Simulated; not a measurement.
# WHO (doublet): wB97M-V, B2PLYP, RPA-PBE over vertical spin and charge gaps and displaced geometries, def2-SVP

Aim: run WHO (doublet) with these functionals over vertical spin and charge gaps and displaced geometries, and hold them against the top wave-function level at the same points.

Method: def2-SVP, all electrons in the functionals, frozen cores in the correlation of double hybrids and RPA; program: unnamed code, Gaussian basis.

To be run: wB97M-V, B2PLYP, RPA-PBE, at charge 0, doublet; charge 0, quartet; charge 1, singlet; charge 1, triplet; displaced geometry v1; displaced geometry v2.

30 further runs of the same task are left out: 3 for a known fault of the program, 13 that didn't finish, 14 set aside as unsound or not needed.

### 1 What is computed

The geometry is a PBE0/def2-TZVP stationary point (not a proven minimum). No spin-orbit coupling is included. Elements past krypton take def2 core potentials.

3 atoms, charge 0, spin multiplicity 2.

Atoms are counted from 1 here; the program's logs count them from 0.

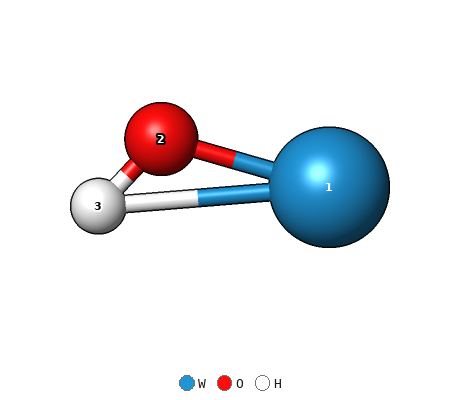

The geometry (tungsten blue, oxygen red, hydrogen white); atoms are numbered from 1 in the order of the file.

No dispersion term is added; wB97M-V holds VV10 nonlocal correlation.

The geometry shown and the zero of energy belong to the point charge 0, doublet. The yardstick, RCCSD(T), and other wave-function levels (R restricted, U unrestricted, valence and pair active spaces) come from earlier runs.

### 2 wB97M-V, charge 0, doublet

Input file in.yaml:

```yaml
crystal:
  periodic: [false, false, false]
  atoms:
    - {symbol: W, position_ang: [0.000000, 0.005701, 0.157938]}
    - {symbol: O, position_ang: [0.000000, -0.110996, -1.677910]}
    - {symbol: H, position_ang: [0.000000, 0.722005, -2.172591]}
basis:
  gaussian: {orbitals: def2-SVP}
magnetization: {spin_polarized: true, initial_magnetization: 1}
hamiltonian: {xc: {name: wB97M-V}}
output: {orbitals: {seedname: orbitals}}
```

Started as:

```sh
$ dft run in.yaml --threads 1 --pin off --events-out ev --progress --plain --max-ram 2393MiB
```

Output, shortened:

```text
Functional definition: wB97M-V
  name "wB97M-V"
  cite "Mardirossian & Head-Gordon, J. Chem. Phys. 144, 214110 (2016) doi:10.1063/1.4952647"
  cite "Becke, J. Chem. Phys. 107, 8554 (1997) doi:10.1063/1.475007"
  cite "Vydrov & Van Voorhis, J. Chem. Phys. 133, 244103 (2010) doi:10.1063/1.3521275"
  # Of w^i u^j: cxij and so on, Table III.
[...]
  gx(w, u) = 1 - cx + cx01*u + cx10*w
  gss(w, u) = css00 + css04*u^4 + css10*w + css20*w^2 + css43*w^4*u^3
  gos(w, u) = cos00 + cos10*w + (cos20 + cos21*u)*w^2 + (cos60 + cos61*u)*w^6
[...]
      + integral(e_c_pw_mod_opposite_spin*gos(b97_w_opposite, b97_u_opposite)) + vv10(b, c)
498 factors; integrals over basis functions are off by at most 8.4e-4 eV
119 factors; integrals over basis functions are off by at most 7.7e-4 eV
[...]
mean field -3880.33858802 eV, -142.5998129216 hartree, gradient 7.6e-6 eV, S^2 1.862749; 14 other end points of the search recorded, 0 dependent functions left out
reference -3880.33862771 eV, -142.5998143804 hartree; 12, 11 occupied and 39, 40 virtual orbitals, 498 factors
Total energy: -3880.33862771 eV, -142.5998143804 hartree
```

Run time: 3.1 min. Hardware: 1 thread of Arm Neoverse V1, shared host; peak memory 0.26 GiB.

From the report: ⟨S²⟩ of the determinant 1.863 (pure doublet: 0.75). The determinant is far from a pure spin state, so its energy mixes those of several spin states (harmless only where they are near-degenerate, as at dissociation).

### 3 wB97M-V, charge 0, quartet

Changes to in.yaml since step 2:

```diff
@@ -8,3 +8,3 @@
   gaussian: {orbitals: def2-SVP}
-magnetization: {spin_polarized: true, initial_magnetization: 1}
+magnetization: {spin_polarized: true, initial_magnetization: 3}
 hamiltonian: {xc: {name: wB97M-V}}
```

The command is unchanged.

Output, shortened:

```text
Functional definition: wB97M-V
  name "wB97M-V"
  cite "Mardirossian & Head-Gordon, J. Chem. Phys. 144, 214110 (2016) doi:10.1063/1.4952647"
  cite "Becke, J. Chem. Phys. 107, 8554 (1997) doi:10.1063/1.475007"
  cite "Vydrov & Van Voorhis, J. Chem. Phys. 133, 244103 (2010) doi:10.1063/1.3521275"
  # Of w^i u^j: cxij and so on, Table III.
[...]
  gx(w, u) = 1 - cx + cx01*u + cx10*w
  gss(w, u) = css00 + css04*u^4 + css10*w + css20*w^2 + css43*w^4*u^3
  gos(w, u) = cos00 + cos10*w + (cos20 + cos21*u)*w^2 + (cos60 + cos61*u)*w^6
[...]
      + integral(e_c_pw_mod_opposite_spin*gos(b97_w_opposite, b97_u_opposite)) + vv10(b, c)
498 factors; integrals over basis functions are off by at most 8.4e-4 eV
119 factors; integrals over basis functions are off by at most 7.7e-4 eV
[...]
mean field -3881.13650219 eV, -142.6291357266 hartree, gradient 2.2e-5 eV, S^2 3.800295; 4 other end points of the search recorded, 0 dependent functions left out
reference -3881.13654155 eV, -142.6291371730 hartree; 13, 10 occupied and 38, 41 virtual orbitals, 498 factors
Total energy: -3881.13654155 eV, -142.6291371730 hartree
```

It took 25 s on 1 thread of Arm Neoverse V1, shared host; peak memory 0.25 GiB.

From the report: ⟨S²⟩ of the determinant 3.800 (pure quartet: 3.75).

From charge 0, doublet: -18.4 kcal/mol.

### 4 wB97M-V, charge 1, singlet

Changes to in.yaml since step 3:

```diff
@@ -8,4 +8,5 @@
   gaussian: {orbitals: def2-SVP}
-magnetization: {spin_polarized: true, initial_magnetization: 3}
+total_charge: 1
+magnetization: {spin_polarized: true, initial_magnetization: 0}
 hamiltonian: {xc: {name: wB97M-V}}
-output: {orbitals: {seedname: orbitals}}
+output: {forces: true, orbitals: {seedname: orbitals}}
```

Same command.

Output, shortened:

```text
Functional definition: wB97M-V
  name "wB97M-V"
  cite "Mardirossian & Head-Gordon, J. Chem. Phys. 144, 214110 (2016) doi:10.1063/1.4952647"
  cite "Becke, J. Chem. Phys. 107, 8554 (1997) doi:10.1063/1.475007"
  cite "Vydrov & Van Voorhis, J. Chem. Phys. 133, 244103 (2010) doi:10.1063/1.3521275"
  # Of w^i u^j: cxij and so on, Table III.
[...]
  gx(w, u) = 1 - cx + cx01*u + cx10*w
  gss(w, u) = css00 + css04*u^4 + css10*w + css20*w^2 + css43*w^4*u^3
  gos(w, u) = cos00 + cos10*w + (cos20 + cos21*u)*w^2 + (cos60 + cos61*u)*w^6
[...]
      + integral(e_c_pw_mod_opposite_spin*gos(b97_w_opposite, b97_u_opposite)) + vv10(b, c)
498 factors; integrals over basis functions are off by at most 8.4e-4 eV
119 factors; integrals over basis functions are off by at most 7.7e-4 eV
[...]
mean field -3872.77500018 eV, -142.3218561954 hartree, gradient 5.1e-9 eV, S^2 1.858177; 14 other end points of the search recorded, 0 dependent functions left out
[...]
reference -3872.77504654 eV, -142.3218578993 hartree; 11, 11 occupied and 40, 40 virtual orbitals, 498 factors
Total energy: -3872.77504654 eV, -142.3218578993 hartree
Atom 0 at     0.000000     0.005701     0.157938 Å, force    -0.000000    -0.298463    -1.283963 eV/Å
Atom 1 at     0.000000    -0.110996    -1.677910 Å, force    -0.000000    -0.035773     1.960359 eV/Å
Atom 2 at     0.000000     0.722005    -2.172591 Å, force     0.000000     0.334236    -0.676395 eV/Å
Dipole moment:    -0.019983     0.315444     0.294978 e Å
```

It took 4.7 min on 1 thread of Arm Neoverse V1, shared host; peak memory 0.27 GiB.

From the report: ⟨S²⟩ of the determinant 1.858 (pure singlet: 0.00). The determinant is far from a pure spin state, so its energy mixes those of several spin states (harmless only where they are near-degenerate, as at dissociation).

From charge 0, doublet: +174.4 kcal/mol.

### 5 wB97M-V, charge 1, triplet

Changes to in.yaml since step 4:

```diff
@@ -9,4 +9,4 @@
 total_charge: 1
-magnetization: {spin_polarized: true, initial_magnetization: 0}
+magnetization: {spin_polarized: true, initial_magnetization: 2}
 hamiltonian: {xc: {name: wB97M-V}}
-output: {forces: true, orbitals: {seedname: orbitals}}
+output: {orbitals: {seedname: orbitals}}
```

The command is unchanged.

Output, shortened:

```text
Functional definition: wB97M-V
  name "wB97M-V"
  cite "Mardirossian & Head-Gordon, J. Chem. Phys. 144, 214110 (2016) doi:10.1063/1.4952647"
  cite "Becke, J. Chem. Phys. 107, 8554 (1997) doi:10.1063/1.475007"
  cite "Vydrov & Van Voorhis, J. Chem. Phys. 133, 244103 (2010) doi:10.1063/1.3521275"
  # Of w^i u^j: cxij and so on, Table III.
[...]
  gx(w, u) = 1 - cx + cx01*u + cx10*w
  gss(w, u) = css00 + css04*u^4 + css10*w + css20*w^2 + css43*w^4*u^3
  gos(w, u) = cos00 + cos10*w + (cos20 + cos21*u)*w^2 + (cos60 + cos61*u)*w^6
[...]
      + integral(e_c_pw_mod_opposite_spin*gos(b97_w_opposite, b97_u_opposite)) + vv10(b, c)
498 factors; integrals over basis functions are off by at most 8.4e-4 eV
119 factors; integrals over basis functions are off by at most 7.7e-4 eV
[...]
mean field -3873.18676478 eV, -142.3369882653 hartree, gradient 9.9e-7 eV, S^2 2.896871; 11 other end points of the search recorded, 0 dependent functions left out
reference -3873.18681112 eV, -142.3369899685 hartree; 12, 10 occupied and 39, 41 virtual orbitals, 498 factors
Total energy: -3873.18681112 eV, -142.3369899685 hartree
```

Run time: 1.9 min. Hardware: 1 thread of Arm Neoverse V1, shared host; peak memory 0.26 GiB.

From the report: ⟨S²⟩ of the determinant 2.897 (pure triplet: 2.00). The determinant is far from a pure spin state, so its energy mixes those of several spin states (harmless only where they are near-degenerate, as at dissociation).

From charge 0, doublet: +164.9 kcal/mol.

### 6 wB97M-V, displaced geometry v1

Input file in.yaml:

```yaml
crystal:
  periodic: [false, false, false]
  atoms:
    - {symbol: W, position_ang: [-0.000170, 0.006771, 0.159097]}
    - {symbol: O, position_ang: [-0.001003, -0.126069, -1.687904]}
    - {symbol: H, position_ang: [0.046961, 0.766242, -2.225199]}
basis:
  gaussian: {orbitals: def2-SVP}
magnetization: {spin_polarized: true, initial_magnetization: 1}
hamiltonian: {xc: {name: wB97M-V}}
output: {forces: true, orbitals: {seedname: orbitals}}
```

The command is unchanged.

Output, shortened:

```text
Functional definition: wB97M-V
  name "wB97M-V"
  cite "Mardirossian & Head-Gordon, J. Chem. Phys. 144, 214110 (2016) doi:10.1063/1.4952647"
  cite "Becke, J. Chem. Phys. 107, 8554 (1997) doi:10.1063/1.475007"
  cite "Vydrov & Van Voorhis, J. Chem. Phys. 133, 244103 (2010) doi:10.1063/1.3521275"
  # Of w^i u^j: cxij and so on, Table III.
[...]
  gx(w, u) = 1 - cx + cx01*u + cx10*w
  gss(w, u) = css00 + css04*u^4 + css10*w + css20*w^2 + css43*w^4*u^3
  gos(w, u) = cos00 + cos10*w + (cos20 + cos21*u)*w^2 + (cos60 + cos61*u)*w^6
[...]
      + integral(e_c_pw_mod_opposite_spin*gos(b97_w_opposite, b97_u_opposite)) + vv10(b, c)
496 factors; integrals over basis functions are off by at most 1.6e-3 eV
118 factors; integrals over basis functions are off by at most 7.7e-4 eV
[...]
mean field -3880.23649818 eV, -142.5960611892 hartree, gradient 1.1e-8 eV, S^2 1.874680; 14 other end points of the search recorded, 0 dependent functions left out
[...]
reference -3880.23653786 eV, -142.5960626476 hartree; 12, 11 occupied and 39, 40 virtual orbitals, 496 factors
Total energy: -3880.23653786 eV, -142.5960626476 hartree
Atom 0 at    -0.000170     0.006771     0.159097 Å, force     0.001197    -0.007030    -0.476793 eV/Å
Atom 1 at    -0.001003    -0.126069    -1.687904 Å, force     0.120723     2.271765    -0.943323 eV/Å
Atom 2 at     0.046961     0.766242    -2.225199 Å, force    -0.121920    -2.264736     1.420116 eV/Å
Dipole moment:     0.034281     0.240170     0.031477 e Å
```

Wall time 3.1 min (1 thread of Arm Neoverse V1, shared host); peak memory 0.26 GiB.

From the report: ⟨S²⟩ of the determinant 1.875 (pure doublet: 0.75). The determinant is far from a pure spin state, so its energy mixes those of several spin states (harmless only where they are near-degenerate, as at dissociation).

From charge 0, doublet: +2.4 kcal/mol.

### 7 wB97M-V, displaced geometry v2

Input file in.yaml:

```yaml
crystal:
  periodic: [false, false, false]
  atoms:
    - {symbol: W, position_ang: [0.013577, 0.005155, 0.156998]}
    - {symbol: O, position_ang: [-0.151297, -0.103168, -1.667257]}
    - {symbol: H, position_ang: [-0.074677, 0.697409, -2.170118]}
basis:
  gaussian: {orbitals: def2-SVP}
magnetization: {spin_polarized: true, initial_magnetization: 1}
hamiltonian: {xc: {name: wB97M-V}}
output: {orbitals: {seedname: orbitals}}
```

Same command.

Output, shortened:

```text
Functional definition: wB97M-V
  name "wB97M-V"
  cite "Mardirossian & Head-Gordon, J. Chem. Phys. 144, 214110 (2016) doi:10.1063/1.4952647"
  cite "Becke, J. Chem. Phys. 107, 8554 (1997) doi:10.1063/1.475007"
  cite "Vydrov & Van Voorhis, J. Chem. Phys. 133, 244103 (2010) doi:10.1063/1.3521275"
  # Of w^i u^j: cxij and so on, Table III.
[...]
  gx(w, u) = 1 - cx + cx01*u + cx10*w
  gss(w, u) = css00 + css04*u^4 + css10*w + css20*w^2 + css43*w^4*u^3
  gos(w, u) = cos00 + cos10*w + (cos20 + cos21*u)*w^2 + (cos60 + cos61*u)*w^6
[...]
      + integral(e_c_pw_mod_opposite_spin*gos(b97_w_opposite, b97_u_opposite)) + vv10(b, c)
498 factors; integrals over basis functions are off by at most 8.3e-4 eV
118 factors; integrals over basis functions are off by at most 7.7e-4 eV
[...]
mean field -3880.32308290 eV, -142.5992431193 hartree, gradient 9.0e-6 eV, S^2 1.850822; 14 other end points of the search recorded, 0 dependent functions left out
reference -3880.32312257 eV, -142.5992445769 hartree; 12, 11 occupied and 39, 40 virtual orbitals, 498 factors
Total energy: -3880.32312257 eV, -142.5992445769 hartree
```

Wall time 4 min (1 thread of Arm Neoverse V1, shared host); peak memory 0.26 GiB.

From the report: ⟨S²⟩ of the determinant 1.851 (pure doublet: 0.75). The determinant is far from a pure spin state, so its energy mixes those of several spin states (harmless only where they are near-degenerate, as at dissociation).

From charge 0, doublet: +0.4 kcal/mol.

### 8 B2PLYP, charge 0, doublet

Input file in.yaml:

```yaml
crystal:
  periodic: [false, false, false]
  atoms:
    - {symbol: W, position_ang: [0.000000, 0.005701, 0.157938]}
    - {symbol: O, position_ang: [0.000000, -0.110996, -1.677910]}
    - {symbol: H, position_ang: [0.000000, 0.722005, -2.172591]}
basis:
  gaussian: {orbitals: def2-SVP}
magnetization: {spin_polarized: true, initial_magnetization: 1}
hamiltonian: {xc: {name: B2PLYP}}
correlation: {electrons: outside_noble_gas}
```

Launched as before.

Output, shortened:

```text
Functional definition: B2PLYP
  name "B2PLYP"
  cite "Grimme, J. Chem. Phys. 124, 034108 (2006) doi:10.1063/1.2148954"
  cite "Becke, Phys. Rev. A 38, 3098 (1988) doi:10.1103/PhysRevA.38.3098"
  cite "Lee, Yang & Parr, Phys. Rev. B 37, 785 (1988) doi:10.1103/PhysRevB.37.785"
[...]
498 factors; integrals over basis functions are off by at most 8.4e-4 eV
[...]
mean field -3873.45723054 eV, -142.3469276989 hartree, gradient 1.5e-8 eV, S^2 1.982501; 14 other end points of the search recorded, 0 dependent functions left out
5 core orbitals not correlated: weight in the atoms' cores, before any rotation towards them, 0.993 or more for the frozen orbitals, at most 0.007 for the correlated occupied ones
reference -3873.45734444 eV, -142.3469318844 hartree; 7, 6 occupied and 39, 40 virtual orbitals, 498 factors
second order -10.24014841 eV of doubles, -0.00000000 eV of singles
Total energy: -3876.22218451 eV, -142.4485378829 hartree
```

Wall time 40 s (1 thread of Arm Neoverse V1, shared host).

From the report: ⟨S²⟩ of the determinant 1.983 (pure doublet: 0.75). The determinant is far from a pure spin state, so its energy mixes those of several spin states (harmless only where they are near-degenerate, as at dissociation).

### 9 B2PLYP, charge 0, quartet

Changes to in.yaml since step 8:

```diff
@@ -8,3 +8,3 @@
   gaussian: {orbitals: def2-SVP}
-magnetization: {spin_polarized: true, initial_magnetization: 1}
+magnetization: {spin_polarized: true, initial_magnetization: 3}
 hamiltonian: {xc: {name: B2PLYP}}
```

Launched as before.

Output, shortened:

```text
Functional definition: B2PLYP
  name "B2PLYP"
  cite "Grimme, J. Chem. Phys. 124, 034108 (2006) doi:10.1063/1.2148954"
  cite "Becke, Phys. Rev. A 38, 3098 (1988) doi:10.1103/PhysRevA.38.3098"
  cite "Lee, Yang & Parr, Phys. Rev. B 37, 785 (1988) doi:10.1103/PhysRevB.37.785"
[...]
498 factors; integrals over basis functions are off by at most 8.4e-4 eV
[...]
mean field -3874.14109470 eV, -142.3720592431 hartree, gradient 3.0e-6 eV, S^2 3.842567; 6 other end points of the search recorded, 0 dependent functions left out
5 core orbitals not correlated: weight in the atoms' cores, before any rotation towards them, 0.990 or more for the frozen orbitals, at most 0.008 for the correlated occupied ones
reference -3874.14120783 eV, -142.3720634007 hartree; 8, 5 occupied and 38, 41 virtual orbitals, 498 factors
second order -10.12841340 eV of doubles, -0.00000000 eV of singles
Total energy: -3876.87587945 eV, -142.4725607289 hartree
```

Run time: 6.5 s. Hardware: 1 thread of Arm Neoverse V1, shared host.

From the report: ⟨S²⟩ of the determinant 3.843 (pure quartet: 3.75).

From charge 0, doublet: -15.1 kcal/mol.

### 10 B2PLYP, charge 1, singlet

Changes to in.yaml since step 9:

```diff
@@ -8,3 +8,4 @@
   gaussian: {orbitals: def2-SVP}
-magnetization: {spin_polarized: true, initial_magnetization: 3}
+total_charge: 1
+magnetization: {spin_polarized: true, initial_magnetization: 0}
 hamiltonian: {xc: {name: B2PLYP}}
```

Same command.

Output, shortened:

```text
Functional definition: B2PLYP
  name "B2PLYP"
  cite "Grimme, J. Chem. Phys. 124, 034108 (2006) doi:10.1063/1.2148954"
  cite "Becke, Phys. Rev. A 38, 3098 (1988) doi:10.1103/PhysRevA.38.3098"
  cite "Lee, Yang & Parr, Phys. Rev. B 37, 785 (1988) doi:10.1103/PhysRevB.37.785"
[...]
498 factors; integrals over basis functions are off by at most 8.4e-4 eV
[...]
mean field -3866.19103301 eV, -142.0798998646 hartree, gradient 6.8e-8 eV, S^2 1.936000; 14 other end points of the search recorded, 0 dependent functions left out
5 core orbitals not correlated: weight in the atoms' cores, before any rotation towards them, 0.995 or more for the frozen orbitals, at most 0.005 for the correlated occupied ones
reference -3866.19115487 eV, -142.0799043430 hartree; 6, 6 occupied and 40, 40 virtual orbitals, 498 factors
second order -9.75690687 eV of doubles, -0.00000000 eV of singles
Total energy: -3868.82551973 eV, -142.1767154658 hartree
```

It took 39 s on 1 thread of Arm Neoverse V1, shared host.

From the report: ⟨S²⟩ of the determinant 1.936 (pure singlet: 0.00). The determinant is far from a pure spin state, so its energy mixes those of several spin states (harmless only where they are near-degenerate, as at dissociation).

From charge 0, doublet: +170.6 kcal/mol.

### 11 B2PLYP, charge 1, triplet

Changes to in.yaml since step 10:

```diff
@@ -9,3 +9,3 @@
 total_charge: 1
-magnetization: {spin_polarized: true, initial_magnetization: 0}
+magnetization: {spin_polarized: true, initial_magnetization: 2}
 hamiltonian: {xc: {name: B2PLYP}}
```

The command is unchanged.

Output, shortened:

```text
Functional definition: B2PLYP
  name "B2PLYP"
  cite "Grimme, J. Chem. Phys. 124, 034108 (2006) doi:10.1063/1.2148954"
  cite "Becke, Phys. Rev. A 38, 3098 (1988) doi:10.1103/PhysRevA.38.3098"
  cite "Lee, Yang & Parr, Phys. Rev. B 37, 785 (1988) doi:10.1103/PhysRevB.37.785"
[...]
498 factors; integrals over basis functions are off by at most 8.4e-4 eV
[...]
mean field -3866.58356842 eV, -142.0943252750 hartree, gradient 3.2e-8 eV, S^2 2.965853; 14 other end points of the search recorded, 0 dependent functions left out
5 core orbitals not correlated: weight in the atoms' cores, before any rotation towards them, 0.992 or more for the frozen orbitals, at most 0.006 for the correlated occupied ones
reference -3866.58369042 eV, -142.0943297584 hartree; 7, 5 occupied and 39, 41 virtual orbitals, 498 factors
second order -9.64558671 eV of doubles, -0.00000000 eV of singles
Total energy: -3869.18799883 eV, -142.1900363272 hartree
```

Run time: 32 s. Hardware: 1 thread of Arm Neoverse V1, shared host.

From the report: ⟨S²⟩ of the determinant 2.966 (pure triplet: 2.00). The determinant is far from a pure spin state, so its energy mixes those of several spin states (harmless only where they are near-degenerate, as at dissociation).

From charge 0, doublet: +162.2 kcal/mol.

### 12 B2PLYP, displaced geometry v1

Input file in.yaml:

```yaml
crystal:
  periodic: [false, false, false]
  atoms:
    - {symbol: W, position_ang: [-0.000170, 0.006771, 0.159097]}
    - {symbol: O, position_ang: [-0.001003, -0.126069, -1.687904]}
    - {symbol: H, position_ang: [0.046961, 0.766242, -2.225199]}
basis:
  gaussian: {orbitals: def2-SVP}
magnetization: {spin_polarized: true, initial_magnetization: 1}
hamiltonian: {xc: {name: B2PLYP}}
correlation: {electrons: outside_noble_gas}
```

Same command.

Output, shortened:

```text
Functional definition: B2PLYP
  name "B2PLYP"
  cite "Grimme, J. Chem. Phys. 124, 034108 (2006) doi:10.1063/1.2148954"
  cite "Becke, Phys. Rev. A 38, 3098 (1988) doi:10.1103/PhysRevA.38.3098"
  cite "Lee, Yang & Parr, Phys. Rev. B 37, 785 (1988) doi:10.1103/PhysRevB.37.785"
[...]
496 factors; integrals over basis functions are off by at most 1.6e-3 eV
[...]
mean field -3873.32266415 eV, -142.3419824751 hartree, gradient 2.3e-8 eV, S^2 1.995102; 14 other end points of the search recorded, 0 dependent functions left out
5 core orbitals not correlated: weight in the atoms' cores, before any rotation towards them, 0.994 or more for the frozen orbitals, at most 0.006 for the correlated occupied ones
reference -3873.32277885 eV, -142.3419866904 hartree; 7, 6 occupied and 39, 40 virtual orbitals, 496 factors
second order -10.40495148 eV of doubles, -0.00000000 eV of singles
Total energy: -3876.13211575 eV, -142.4452279172 hartree
```

Run time: 40 s. Hardware: 1 thread of Arm Neoverse V1, shared host.

From the report: ⟨S²⟩ of the determinant 1.995 (pure doublet: 0.75). The determinant is far from a pure spin state, so its energy mixes those of several spin states (harmless only where they are near-degenerate, as at dissociation).

From charge 0, doublet: +2.1 kcal/mol.

(Part 1 of 2 ends here.)
